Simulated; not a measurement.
**SiSe2 (model structure): what the settings do to the optical spectrum**

Aim: to see which settings the spectrum of SiSe2 (model structure) depends on, and what each costs. The cell was made here by substitution or stacking, whether or not such a phase is known.

Program: an electronic-structure code. Level of theory: DFT, PBE, plane-wave PAW, default files, scalar-relativistic, independent-particle optical response without local fields. Results are calculated unless marked as measured.

**1. The starting structure**

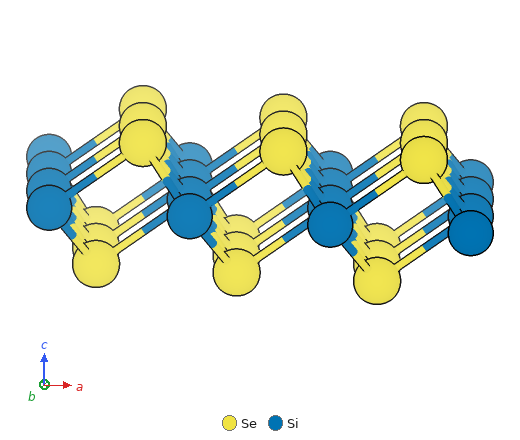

The starting structure, seen nearly edge on (selenium yellow, silicon blue). 3×3×1 cells are drawn. Some periodic images of atoms are drawn too.

The cell holds 3 atoms: 2 Se and 1 Si. Its edges and angles: a = 3.558 Å, b = 3.558 Å, c = 29.505 Å, α = 90.0°, β = 90.0°, γ = 120.0°. All Sn replaced by Si in a single layer of SnSe2. Vacuum lies along c. The height across the vacuum is the one that the program set for its solve, not the one typed.

**2. Relaxation**

The structure was built or cut out here, so it is relaxed before any spectrum is computed.

This step: DFT, PBE, plane-wave PAW, default files, scalar-relativistic, relaxation.

File input.yaml:

```yaml
crystal:
  lattice:
    - [3.55760369, 0.0, 0.0]
    - [-1.77880185, 3.08097517, 0.0]
    - [0.0, 0.0, 19.055728]
  atoms:
    - { symbol: Se, position: [0.33333333, 0.66666667, 0.42515242] }
    - { symbol: Se, position: [0.66666667, 0.33333333, 0.57484758] }
    - { symbol: Si, position: [0.0, 0.0, 0.5] }
  periodic: [true, true, false]
kpoints:
  mp_grid: { grid: [7, 7, 1] }
scf:
  occupations: { method: fermi_dirac, width: 0.05 }
hamiltonian:
  xc: pbe
  pseudopotentials: { kind: paw }
output:
  forces: true
  stress: true
relax:
  f_tol: 0.02
  max_steps: 50
  cell: {}
```

On the command line:

```console
$ dft run input.yaml --threads 4 --pin off --max-ram 8192MiB --backend cpu --events-out ev --progress --plain --runs-dir out
```

Numbers of over 12 decimals in the logs are rounded to 6 here.

Log:

```text
[...]
F+E_penalty+E_count = -11574.95583936 eV   max|allowed force component| = 3.747e-4 eV/Å   (the final SCF, on the basis selected at the relaxed cell)
  cell:  # Å, volume = 314.7560 Å³
    - [3.509726, 2.8479016265406605e-9, 0]
    - [-1.754863, 3.039511, 0]
    - [0, 0, 29.505101]
  atoms:
    - { symbol: Se, position: [0.333333, 0.666667, 0.274273] }
    - { symbol: Se, position: [0.666667, 0.333333, 0.371573] }
    - { symbol: Si, position: [0, 0, 0.322923] }
[key lines of the parts left out:]
SCF converged after 6 iterations
Free energy (F): -11574.955839 eV
Fermi energy:    -5.350680 eV
P = ½ c Tr σ = -0.0004 N/m
```

It took 2.5 s on 4 threads of AMD EPYC 9R45, shared host; peak memory 0.65 GiB.

With the open boundary the program solves in a cell lengthened to 29.5 Å along the normal; volumes below are of that cell.

Relaxation path:

| step | energy less that of the first step (eV) | largest force component (eV/Å) | volume (Å³) |
| --- | --- | --- | --- |
| 1 | 0.0000 | 0.0109 | 323.40 |
| 2 | -0.0080 | 0.2705 | 313.86 |
| 3 | 0.0169 | 0.5774 | 308.80 |
| 4 | -0.0138 | 0.0076 | 315.06 |
| 5 | -0.0138 | 0.0004 | 314.76 |
| 6* | -0.0137 | 0.0004 | 314.76 |

Relaxation steps marked * repeat the geometry before them on a plane-wave basis chosen anew for their cell, so energy and pressure can jump there. Relaxation step 3 was tried and not accepted.

Forces are held to the 12 operations that the run works with; a distortion that breaks them can't arise in this run.

| cell as run | before | after | change |
| --- | --- | --- | --- |
| a (Å) | 3.558 | 3.510 | -1.3 % |
| b (Å) | 3.558 | 3.510 | -1.3 % |

Final coordinates:

```xyz
3
Lattice="3.5097 0.0000 0.0000 -1.7549 3.0395 0.0000 0.0000 0.0000 29.5051" Properties=species:S:1:pos:R:3
Se    0.0000    2.0263    8.0924
Se    1.7549    1.0132   10.9633
Si    0.0000    0.0000    9.5279
```

The relaxation ends with a largest force component of 3.8e-4 eV/Å.

**3. Spectrum**

The spectrum is a sum over vertical transitions between filled and empty bands at the fixed density, so many empty bands are needed.

This step: DFT, PBE, plane-wave PAW, default files, scalar-relativistic, independent-particle optical response without local fields.

File input.yaml:

```yaml
crystal:
  lattice:
    - [3.5097255628, 2.8e-09, 0.0]
    - [-1.7548627838, 3.0395114962, 0.0]
    - [0.0, 0.0, 17.87]
  atoms:
    - { symbol: Se, position: [0.3333333333, 0.6666666667, 0.4196739665] }
    - { symbol: Se, position: [0.6666666667, 0.3333333333, 0.5803260335] }
    - { symbol: Si, position: [0.0, 0.0, 0.5] }
kpoints:
  mp_grid: { grid: [7, 7, 1] }
scf:
  occupations: { method: fixed }
hamiltonian:
  xc: pbe
  pseudopotentials: { kind: paw }
output:
  optics:
    e_range: [0, 15]
    de: 0.05
    sigma: 0.2
    nscf_kmesh: { grid: [18, 18, 1] }
    bands: { spectra_wanted_up_to: 15 }
```

Log:

```text
[...]
Crystal: 3 atoms, lattice volume = 190.635 Å³
Basis set: ecut = 420 eV, 3725 PW (Γ)
Bands: 22, of which v1, the nominal top of the filled ones, is band 18 counted from 1 (17 counted from 0)
[...]
k-points: 8 of 49
[...]
SCF 1 converged in 11 iterations: F = -11574.955826 eV  dr2 = 2.96e-13
[...]
SCF converged after 11 iterations
Free energy (F): -11574.955826 eV
[...]
Fermi energy:    -1.038967 eV
[...]
(head of the table of spectra)
# eps_inf(xx yy zz) = 4.643852 4.643852 3.132132
# eps_inf_bands = all
# eps_inf_summed_bands(xx yy zz) = 4.630798 4.630798 3.118861
# eps_inf_completed(xx yy zz) = 4.643852 4.643852 3.132132
# k_sum = mesh_cells
# eps2_relative_error = 0.0007
# eps_inf_relative_error = 0.0038
# f_sum_n_eff(xx yy zz) = 15.643577 15.643577 15.609175 of n_electrons = 36.000000
# f_sum_n_eff_momentum_only(xx yy zz) = 16.414865 16.414865 16.283132
# n_bands = 59
# n_bands_set_by = photon_energy
# valid_up_to_ev = 20.796218
# evaluated_top_ev = 70.950000
# all_electron_strengths = true
# band_completion = completed
# lanczos_steps = 7
# wanted_up_to_ev = 15.000000
# change_inside_cells = 0.0002 (estimated)
```

The job ended after 7.6 s (4 threads; peak memory 1.1 GiB; 28 s of CPU time).

This step gave:

| Item | Value |
| --- | --- |
| static polarisability along x | 5.182 Å |
| onset (0.5 % absorbance, or the direct gap if higher) | 1.383 eV |
| strongest absorbance peak | 4.943 eV |
| peak absorbance | 23.83 % |
| least direct gap on the mesh | 1.089 eV |
| bands summed | 59 |
| spectra valid up to | 20.80 eV |
| program's estimate of the k-sum error in Im epsilon | 0.07 % |
| electrons in the f-sum | 15.64 |

The absorbance of the free sheet, E ∥ x or y has structure finer than the step of the table below, so its rows give means over 1 eV, whole bins alone (the curve runs from 0 to 15 eV). Peaks (eV: height): 4.0: 21.8, 5.0: 23.8, 7.8: 12.1.

Table of absorbance of the free sheet, E ∥ x or y by photon energy; means over each step:

| photon energy (eV) | absorbance of the free sheet, E ∥ x or y (%) |
| --- | --- |
| 1 | 0.165 |
| 2 | 1.50 |
| 3 | 6.38 |
| 4 | 18.3 |
| 5 | 20.3 |
| 6 | 18.0 |
| 7 | 12.4 |
| 8 | 10.7 |
| 9 | 8.49 |
| 10 | 4.88 |
| 11 | 4.36 |
| 12 | 4.67 |
| 13 | 3.84 |
| 14 | 3.73 |

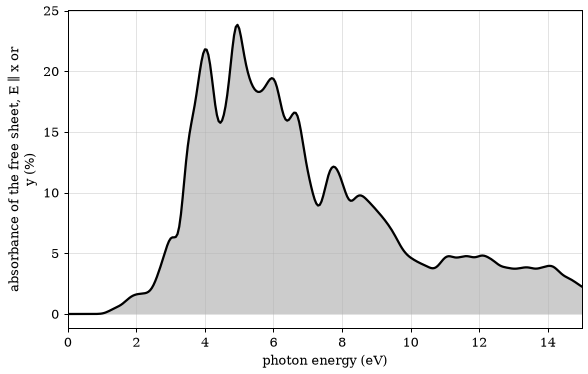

Absorbance of the free sheet, E ∥ x or y, plotted against photon energy.

**4. Sum at the mesh points, 18×18×1**

How good is the plain sum over mesh points?

Edit input.yaml of step 3 so:

```diff
@@ -22,2 +22,3 @@
     nscf_kmesh: { grid: [18, 18, 1] }
+    kdotp_interpolation: "off"
     bands: { spectra_wanted_up_to: 15 }
```

Log:

```text
[...]
Crystal: 3 atoms, lattice volume = 190.635 Å³
Basis set: ecut = 420 eV, 3725 PW (Γ)
Bands: 22, of which v1, the nominal top of the filled ones, is band 18 counted from 1 (17 counted from 0)
[...]
k-points: 8 of 49
[...]
SCF 1 converged in 11 iterations: F = -11574.955826 eV  dr2 = 2.96e-13
[...]
SCF converged after 11 iterations
Free energy (F): -11574.955826 eV
[...]
Fermi energy:    -1.038967 eV
[...]
(head of the table of spectra)
# eps_inf(xx yy zz) = 4.649776 4.649776 3.132082
# eps_inf_bands = all
# eps_inf_summed_bands(xx yy zz) = 4.636723 4.636723 3.118811
# eps_inf_completed(xx yy zz) = 4.649776 4.649776 3.132082
# k_sum = mesh_points (output.optics.kdotp_interpolation: off)
# eps_inf_relative_error = 0.0024
# f_sum_n_eff(xx yy zz) = 15.637929 15.637929 15.604015 of n_electrons = 36.000000
# f_sum_n_eff_momentum_only(xx yy zz) = 16.416840 16.416840 16.282581
# n_bands = 59
# n_bands_set_by = photon_energy
# valid_up_to_ev = 20.833354
# evaluated_top_ev = 70.850000
# all_electron_strengths = true
# band_completion = completed
# lanczos_steps = 7
# wanted_up_to_ev = 15.000000
```

It took 3.8 s on 4 threads; peak memory 0.77 GiB; 14 s of CPU time.

Read-outs, printed or worked out from the files:

```
static polarisability along x : 5.190 Å
spectra valid up to           : 20.83 eV
```

The sum runs over mesh points 0.11 Å⁻¹ apart with no interpolation, so peaks are partly noise of the mesh and static values carry its error.

The absorbance of the free sheet has structure finer than the step of the table below, so its rows give means over 1 eV, whole bins alone (the curve runs from 0 to 15 eV). Peaks (eV: height): base run 4.0: 21.8, 5.0: 23.8, 7.8: 12.1; sum at the mesh points, 18×18×1 4.0: 21.9, 5.2: 23.8, 5.9: 20.9, 7.7: 12.1.

The runs together. Table of absorbance of the free sheet by photon energy; means over each step:

| photon energy (eV) | base run (%) | sum at the mesh points, 18×18×1 (%) |
| --- | --- | --- |
| 1 | 0.165 | 0.186 |
| 2 | 1.50 | 1.50 |
| 3 | 6.38 | 6.48 |
| 4 | 18.3 | 18.4 |
| 5 | 20.3 | 20.4 |
| 6 | 18.0 | 17.6 |
| 7 | 12.4 | 12.4 |
| 8 | 10.7 | 10.6 |
| 9 | 8.49 | 8.53 |
| 10 | 4.88 | 4.93 |
| 11 | 4.36 | 4.40 |
| 12 | 4.67 | 4.59 |
| 13 | 3.84 | 3.88 |
| 14 | 3.73 | 3.73 |

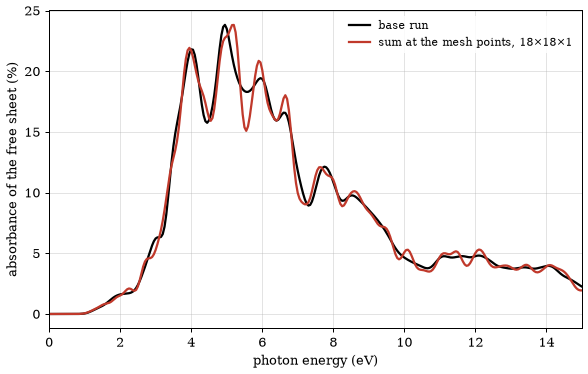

Absorbance of the free sheet, plotted against photon energy.

The static polarisability hardly moves (5.182 to 5.190 Å) and the least direct gap stays at 1.09 eV, in 50 % of the base run's time.

**5. Norm-conserving files**

Norm-conserving potentials need a higher cutoff and treat the core region otherwise than PAW, so they check the potentials.

This step: DFT, PBE, plane waves, norm-conserving files, scalar-relativistic, independent-particle optical response without local fields.

Edit input.yaml of step 4 so:

```diff
@@ -15,3 +15,3 @@
   xc: pbe
-  pseudopotentials: { kind: paw }
+  pseudopotentials: { kind: nc }
 output:
@@ -22,3 +22,2 @@
     nscf_kmesh: { grid: [18, 18, 1] }
-    kdotp_interpolation: "off"
     bands: { spectra_wanted_up_to: 15 }
```

Log:

```text
[...]
Crystal: 3 atoms, lattice volume = 190.635 Å³
Basis set: ecut = 1170.089609 eV, 17259 PW (Γ)
Bands: 22, of which v1, the nominal top of the filled ones, is band 18 counted from 1 (17 counted from 0)
[...]
k-points: 8 of 49
[...]
SCF 1 converged in 8 iterations: F = -6714.110268 eV  dr2 = 8.47e-9
[...]
SCF converged after 8 iterations
Free energy (F): -6714.110268 eV
[...]
Fermi energy:    -0.909323 eV
[...]
(head of the table of spectra)
# eps_inf(xx yy zz) = 4.632261 4.632261 3.126511
# eps_inf_bands = all
# eps_inf_summed_bands(xx yy zz) = 4.611858 4.611858 3.106008
# eps_inf_completed(xx yy zz) = 4.632261 4.632261 3.126511
# k_sum = mesh_cells
# eps2_relative_error = 0.0008
# eps_inf_relative_error = 0.0038
# f_sum_n_eff(xx yy zz) = 16.928547 16.928547 16.881301 of n_electrons = 36.000000
# f_sum_n_eff_momentum_only(xx yy zz) = 14.942796 14.942796 14.905935
# n_bands = 60
# n_bands_set_by = photon_energy
# valid_up_to_ev = 21.255738
# evaluated_top_ev = 71.600000
# band_completion = completed
# lanczos_steps = 11
# wanted_up_to_ev = 15.000000
# change_inside_cells = 0.0002 (estimated)
```

It took 24 s on 4 threads; peak memory 2.2 GiB; 91 s of CPU time.

This step gave:

```
static polarisability along x                         : 5.165 Å
onset (0.5 % absorbance, or the direct gap if higher) : 1.385 eV
strongest absorbance peak                             : 4.942 eV
peak absorbance                                       : 23.73 %
least direct gap on the mesh                          : 1.091 eV
bands summed                                          : 60
spectra valid up to                                   : 21.26 eV
program's estimate of the k-sum error in Im epsilon   : 0.08 %
electrons in the f-sum                                : 16.93
```

The absorbance of the free sheet has structure finer than the step of the table below, so its rows give means over 1 eV, whole bins alone (the curve runs from 0 to 15 eV). Peaks (eV: height): base run 4.0: 21.8, 5.0: 23.8, 7.8: 12.1; norm-conserving files 4.0: 21.8, 5.0: 23.7, 7.8: 12.1.

The runs together. The absorbance of the free sheet by photon energy; means over each step:

| photon energy (eV) | base run (%) | norm-conserving files (%) |
| --- | --- | --- |
| 1 | 0.165 | 0.164 |
| 2 | 1.50 | 1.50 |
| 3 | 6.38 | 6.38 |
| 4 | 18.3 | 18.3 |
| 5 | 20.3 | 20.2 |
| 6 | 18.0 | 17.9 |
| 7 | 12.4 | 12.3 |
| 8 | 10.7 | 10.6 |
| 9 | 8.49 | 8.38 |
| 10 | 4.88 | 4.78 |
| 11 | 4.36 | 4.25 |
| 12 | 4.67 | 4.54 |
| 13 | 3.84 | 3.70 |
| 14 | 3.73 | 3.63 |

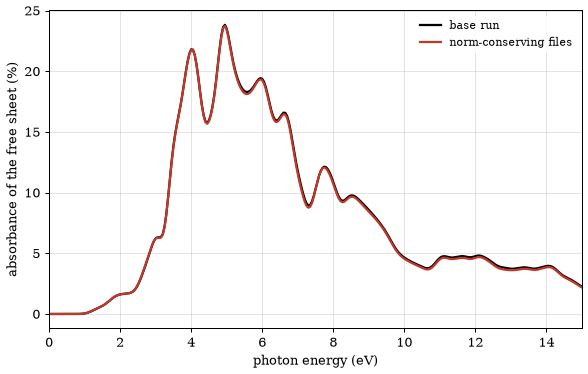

Absorbance of the free sheet against photon energy.

The static polarisability goes from 5.18 to 5.17 Å, the least direct gap stays at 1.09 eV, the onset stays at 1.38 eV and the strongest peak stays at 4.94 eV, at 3.2 times the base run's time.

**6. Runs side by side**

Times are for 4 threads of AMD EPYC 9R45, shared host. The series side by side:

| no. | run | static polarisability along x (Å) | least direct gap on the mesh (eV) | time | memory (GiB) |
| --- | --- | --- | --- | --- | --- |
| 1 | spectrum | 5.182 | 1.089 | 7.6 s | 1.1 |
| 2 | sum at the mesh points, 18×18×1 (k not converged) | 5.190 | 1.089 | 3.8 s | 0.77 |
| 3 | norm-conserving files | 5.165 | 1.091 | 24 s | 2.2 |

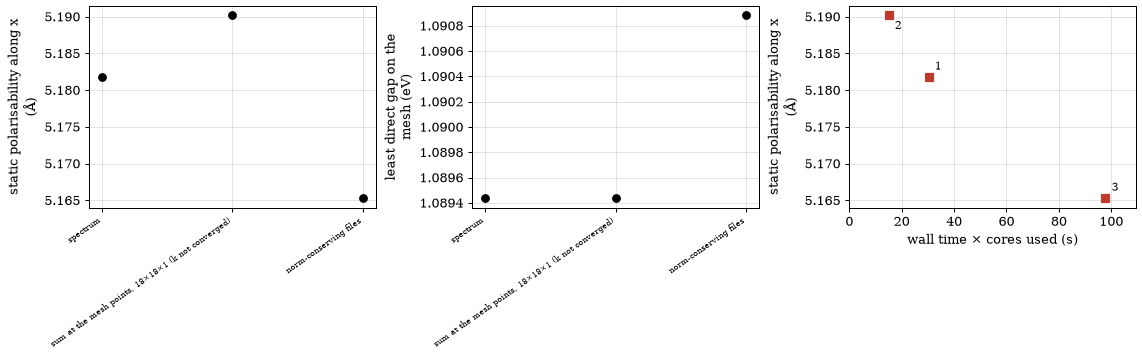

The series as plots; the last panel sets the first result against cost, with the runs numbered as in the table.

**7. Outcome**

```json
{"static polarisability along x": "5.18 Å", "onset (0.5 % absorbance, or the direct gap if higher)": "1.38 eV", "strongest absorbance peak": "4.94 eV", "peak absorbance": "23.8 %"}
```

In words: The static polarisability changes by under 1 % in “norm-conserving files” and “sum at the mesh points, 18×18×1”. In the base run the highest peak of the absorbance is 23.8 % of normally incident light, at 4.94 eV (E ∥ x, up to 15 eV). Excitons and phonon-assisted transitions are missing, and so are local fields; PBE gaps are as a rule too small, which pulls the onset down and the polarisability up. In the base run ε includes the program's bounded estimate of what the bands above those summed add. In the base run the cell is 17.9 Å high, and the in-plane polarisability is (ε − 1) times that height over 4π; a run in another cell uses its own height.

[Logs are printed without paths, hosts, clocks, repeated set-up lines and the standing remarks that a program may print on its own settings, such as how far it seeks lower states.]

[Hosts, paths, dates, database ids (printed as entryN), source tags and the programs' standing remarks are cut or masked in the printed files.]
